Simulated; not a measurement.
# K2PtC2 (P-3m1): K_i (4-fold void), q = 0, part 2 of 2

Wanted: the geometry of K_i (4-fold void) at charge 0 in K2PtC2 (P-3m1), and the states that it brings. We take a cell of 40 host atoms with 1 K put in.

Plane-wave PAW DFT, LDA; relaxation and single points of a defect supercell.

So far: Starting point; Relaxing the atoms, LDA.

### 3. Single point

Level of this step: plane-wave PAW DFT, LDA; single point of a neutral defect supercell on the structure relaxed with LDA.

This run also reports how far each state near the gap is spread, and the spin density at the nuclei.

q0_M1.point/input.yaml

```yaml
crystal:
  checkpoint: "../q0_M1.relax.run"
  host: checkpoint
basis:
  ecutwfc: 420
  xc_grid: 2
hamiltonian:
  xc: lda
kpoints:
  mp_grid: { grid: [1, 1, 1], shift: [0.25, 0.25, 0.25] }
magnetization:
  spin_polarized: true
  initial_magnetization: 1
  spin_locking: { lock_magnetization: hard }
scf:
  occupations: { method: fixed }
  max_iter: 100
output:
  forces: true
  eigenvalues: true
  charged_corrections:
    epsilon: [3.57, 3.57, 16.94]
    static_epsilon: [5.69, 5.69, 25.27]
    defect_position: [0.347501, 0.240046, 0.344472]
  eigenstates: { localisation: true }
  populations: true
  efg: {}
checkpoint:
  write: "../q0_M1.point.run"
  compress: false
  write_wavefunctions: false
  write_every: 100000
```

Command:

```console
> dft run input.yaml --threads 2 --pin off --max-ram 3768MiB --backend cpu --events-out ev --progress --plain --runs-dir out
```

Numbers of over 12 decimals in the logs are rounded to 6 here.

Output:

```text
[...]
crystal.checkpoint: the structure is that of <dir>, a `relax` run, at its step 8: its result, under lda at a charge of 0 e; 41 atoms read, 0 with a starting moment; no density is read with it (checkpoint.read); crystal.structure_sha256 for this input is
Pt: output.efg is read without spin–orbit coupling, which moves field gradients at and beside such atoms by some per cent and up to a factor of two; PAW files take it under magnetization.noncollinear and magnetization.spin_orbit
[...]
Crystal: 41 atoms, lattice volume = 883.649 Å³
Basis set: ecut = 420 eV, 17219 PW (Γ), exchange–correlation on 144×144×144 points (8 copies of the dense FFT grid, shifted against one another)
Bands: 222, of which v1, the nominal top of the filled ones, is band 181 counted from 1 (180 counted from 0)
Symmetry: 1 space group operations
[...]
k-points: 1
[...]
Starting moments: Σ|m| = 1 μB on 41 of 41 sites
[...]
SCF iter   1: F=—  HF=-127335.813772 eV  |F-HF|=—  |Δ(HF+E_count)|=         —  Δρ=7.57e-2 (↑7.52e-2 ↓7.57e-2)  dr2=3.55e2  dr2_m=1.42e-2  M=1.000 μB ∫|m|=1.011 μB  β_m=0.30  ethr=3.10e-3  ⟨swp⟩=4.0  Hψ=1408  notcnv=0  defer=66
[...]
SCF iter  14: F=-127285.027826 eV  HF=-127285.027826 eV  |F-HF|=1.57e-8  |Δ(HF+E_count)|=   1.21e-8  Δρ=7.69e-7 (↑7.69e-7 ↓7.49e-7)  dr2=3.15e-8  dr2_m=1.53e-10  M=1.000 μB ∫|m|=1.023 μB  ethr=2.77e-11  ⟨swp⟩=14.0  Hψ=2162  notcnv=0
SCF 1 converged in 14 iterations: F = -127285.027826 eV  dr2 = 3.15e-8
[...]
SCF converged after 14 iterations
[...]
Magnetization: 1.0000 μB (181.0000 up, 180.0000 down)
Absolute magnetization: 1.0240 μB (∫|ρ↑−ρ↓|, with the PAW one-centre terms)
[...]
Per-site moments (μB) at R_I (Å): [(0.00245117, 1.122901), (0.00844393, 1.176897), (0.00652305, 0.799305), [... 38 left out ...]
Free energy (F): -127285.027826 eV
[...]
Internal energy: -127285.027826 eV  (E = F + TS)
E sigma→0 (E₀):  -127285.027826 eV
Fermi energy:    7.983035 (↑ 7.983035, ↓ 5.918941) eV
[...]
--- Forces (eV/Å), atoms counted from 1 ---
  atom   1  K     -0.00444146     0.00043081    -0.00272368
  atom   2  K     -0.00203851     0.00239397     0.00327847
  atom   3  Pt     0.00060807    -0.00051101     0.00045169
  atom   4  C     -0.00042687    -0.00592664    -0.00598148
  [... 2 atoms left out ...]
  atom   7  K     -0.00305817     0.00463095    -0.00658033
  [... 13 atoms left out ...]
  atom  21  K      0.00151540     0.00184201    -0.00244547
  [... 11 atoms left out ...]
  atom  33  Pt    -0.00118472    -0.00029055    -0.00100212
  atom  34  C     -0.00012457     0.00819025    -0.00833857
  [... 5 atoms left out ...]
  atom  40  C     -0.00130808     0.00431844    -0.00542040
  atom  41  K     -0.00001024    -0.00144626     0.00249843
  max |Σ_I F_I| component: 4.59e-5 eV/Å
--- PAW observables at the nuclei: V_zz in 10²¹ V/m², potentials from the cell's mean, atoms counted from 1 ---
  atom   1  K  V_zz =    +2.198403   η = 0.1633   by run symmetry: allowed
            electrostatic potential = -2066.074547 V   contact ρ = 34518.358634 e/Å³   contact ρ_s (e/Å³): all electrons +0.040759, valence +0.042422
  atom   2  K  V_zz =    +3.237000   η = 0.0202   by run symmetry: allowed
[...]
atom   3  Pt V_zz =   -82.785987   η = 0.1678   by run symmetry: allowed
[...]
atom   4  C  V_zz =    -4.394445   η = 0.0625   by run symmetry: allowed
[...]
atom   7  K  V_zz =    +4.909324   η = 0.0552   by run symmetry: allowed
[...]
atom  21  K  V_zz =    +1.888175   η = 0.2910   by run symmetry: allowed
[...]
atom  33  Pt V_zz =   -82.285780   η = 0.1772   by run symmetry: allowed
[...]
atom  34  C  V_zz =    -4.417402   η = 0.0562   by run symmetry: allowed
[...]
atom  40  C  V_zz =    -4.505830   η = 0.0674   by run symmetry: allowed
[...]
atom  41  K  V_zz =    +3.508330   η = 0.0351   by run symmetry: allowed
[...]
--- Band table (eV) ---
[...]
--- Löwdin populations: 41 sites ---
  site symbol       q [e]    m [muB]
     0      K      8.2690     0.0088
     1      K      8.2470     0.0030
     2     Pt     18.0706     0.0089
     3      C      4.6152     0.0214
  [... 2 atoms left out ...]
     6      K      8.3225     0.0270
  [... 13 atoms left out ...]
    20      K      8.2632     0.0068
  [... 11 atoms left out ...]
    32     Pt     18.0676     0.0056
    33      C      4.6125     0.0181
  [... 5 atoms left out ...]
    39      C      4.5941     0.0231
    40      K      8.2717     0.0225
  spilling = 0.005275 (of n_electrons = 361.000000)
```

Run time: 70 s. Hardware: 2 threads of Arm Neoverse V2, shared host; peak memory 2.1 GiB; 2.3 min of CPU time.

Reading the cycles: dr2 is the Hartree energy of the density residual (eV), the measure of convergence; HF is the Harris–Foulkes estimate of the energy, which meets the free energy F at convergence.

States next to the filling edge at the first k-point, on the run's own zero (eigenstates.tsv). The participation number counts the atoms that a state is spread over, of 41; bands count from 0.

```
spin  band  energy (eV)  occupation  participation  largest share on  share
down   174        5.779        1.00           10.7              Pt18   0.18
down   175        5.811        1.00           14.0               Pt8   0.13
down   176        5.851        1.00           20.1              Pt23   0.10
down   177        5.869        1.00           21.4               Pt3   0.08
down   178        5.907        1.00           12.0              Pt28   0.16
down   179        5.919        1.00           12.3              Pt23   0.13
down   180        8.040        0.00           35.7              Pt33   0.05
down   181        8.060        0.00           35.5               Pt3   0.05
down   182        8.117        0.00           34.5              Pt28   0.06
down   183        8.379        0.00           26.4               Pt3   0.07
down   184        8.455        0.00           24.9              Pt18   0.08
  up   175        5.799        1.00           15.7               Pt8   0.11
  up   176        5.834        1.00           21.6              Pt23   0.09
  up   177        5.855        1.00           21.7               Pt3   0.08
  up   178        5.881        1.00           14.8              Pt28   0.14
  up   179        5.900        1.00           12.7              Pt23   0.15
  up   180        7.983        1.00           33.7              Pt23   0.06
  up   181        8.028        0.00           30.8              Pt18   0.06
  up   182        8.075        0.00           35.7              Pt28   0.05
  up   183        8.356        0.00           26.0               Pt3   0.07
  up   184        8.426        0.00           24.2              Pt18   0.08
  up   185        8.717        0.00           34.7              Pt23   0.05
```

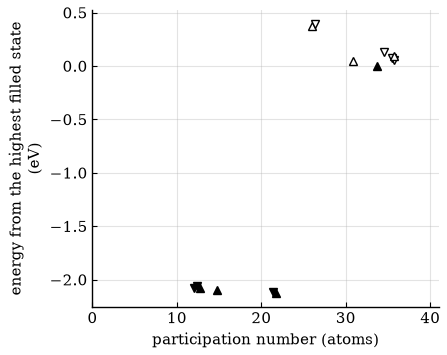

States next to the filling edge at the first k-point: energy against spread. Filled marks are occupied, open marks empty; triangles up and down are the spins.

Under LDA at one point at (¼, ¼, ¼), the highest filled state is spin up, spread over 34 of 41 atoms, and the lowest empty one, 0.04 eV above it, is spin up, spread over 31 of 41 atoms.

Valence electrons by atom (Löwdin), nearest atoms first, with the excess over far atoms of the same element, which can also hold differences between inequivalent host sites (the log counts sites from 0):

```
atom  distance from the centre (Å)  electrons  excess
 K41                          0.69      8.272  -0.021
 C34                          2.43      4.612   0.013
Pt33                          2.44     18.068  -0.007
  K1                          2.62      8.269  -0.023
 K21                          3.04      8.263  -0.029
  K2                          3.07      8.247  -0.045
 C40                          3.15      4.594  -0.006
  C4                          3.17      4.615   0.015
```

The atoms' spheres hold 0.20 of the 1 μB, none over 0.02 μB.

Isotropic hyperfine couplings from the contact spin densities (Fermi contact term with core polarisation, no dipolar part), the largest:

```
atom  isotope  distance from the centre (Å)  contact spin density (e/Å³)  A (MHz)
 Pt8    195Pt                          5.19                       -0.286    -41.3
 Pt3    195Pt                          3.18                       -0.282    -40.7
Pt28    195Pt                          5.36                       -0.230    -33.2
Pt33    195Pt                          2.44                       -0.218    -31.5
Pt38    195Pt                          4.76                       -0.145    -20.9
 K31      39K                          5.16                        0.585     18.1
Pt23    195Pt                          3.49                      -0.0799    -11.5
Pt13    195Pt                          5.35                      -0.0732    -10.6
  K7      39K                          3.33                        0.312      9.6
 K12      39K                          4.97                        0.269      8.3
```

From the caveats of place-levels on the LDA run of this state at one point at (¼, ¼, ¼), each cut to its opening words:

- charge 0 (1 μB): a band-filling correction moves a carrier to the host's band edge, which changes its energy by -0.614 eV
- charge 0 (1 μB): its displacements don't fall off away from the defect: farther atoms stand 0.074 Å off the host's places

### 4. Outcome

| Quantity | Value |
| --- | --- |
| charge | 0 |
| total moment | 1.00 μB, locked in the input |
| energy gained in the first finished relaxation of this state as set up | 3.35 eV, from the start as set up |
| largest displacement from the places given at the start | 0.70 Å |
| neighbours of K41 | C 2.90, C 2.92, C 2.93, K 3.04, K 3.05, K 3.05, K 3.06, Pt 3.07, Pt 3.08, Pt 3.09 Å |
| highest filled state at the first k-point | spin up, spread over 34 of 41 atoms |
| lowest empty state at the first k-point | 0.04 eV above it, spin up, spread over 31 of 41 atoms |

What this shows: At charge 0 the cell relaxes by 3.35 eV from its start (a figure that depends in part on that start) in its first finished relaxation; after the last one (LDA) atoms stand up to 0.70 Å from the places given at the start; at the first k-point the highest filled state is spread over 34 of 41 atoms and the lowest empty one lies 0.04 eV above it. place-levels (LDA) holds charge 0 at 1 μB, and puts (+1/0) at 0.92 eV (with band filling) and (0/−1) at 0.93 eV (with band filling) above the valence top, with a gap of 0.90 eV. The energy fell by 3.353 eV from the randomly displaced start; against the sites as typed, K41 ends farthest off, by 0.70 Å, once the mean shift is taken out. K41 ends 0.69 Å from where it was put, so the defect's name tells the start alone. Under LDA at one point at (¼, ¼, ¼), the place-levels run that reads this state adds a band-filling term of -0.61 eV, which it does where it finds carriers beyond a band edge of the host. Under LDA the spin or a carrier reads as spread out; as far as it is, those hyperfine couplings shrink as the cell grows and aren't those of a centre alone. Limits: one k-point off the zone centre stands for the whole zone; LDA makes the gap too small and tends to spread out bound carriers; spin–orbit coupling, which can matter with heavy atoms, is left out.

[Logs are printed without paths, hosts, clocks, repeated set-up lines and the standing remarks that a program may print on its own settings, such as how far it seeks lower states.]

[Hosts, paths, dates, database ids (printed as entryN), source tags and the programs' standing remarks are cut or masked in the printed files.]

[A defect's name tells the site on which it was built; relaxed atoms can leave that site.]

[For some hosts the program warned that the k-mesh of the response run may be too coarse for force constants and the static dielectric constant; such warnings are not shown here.]
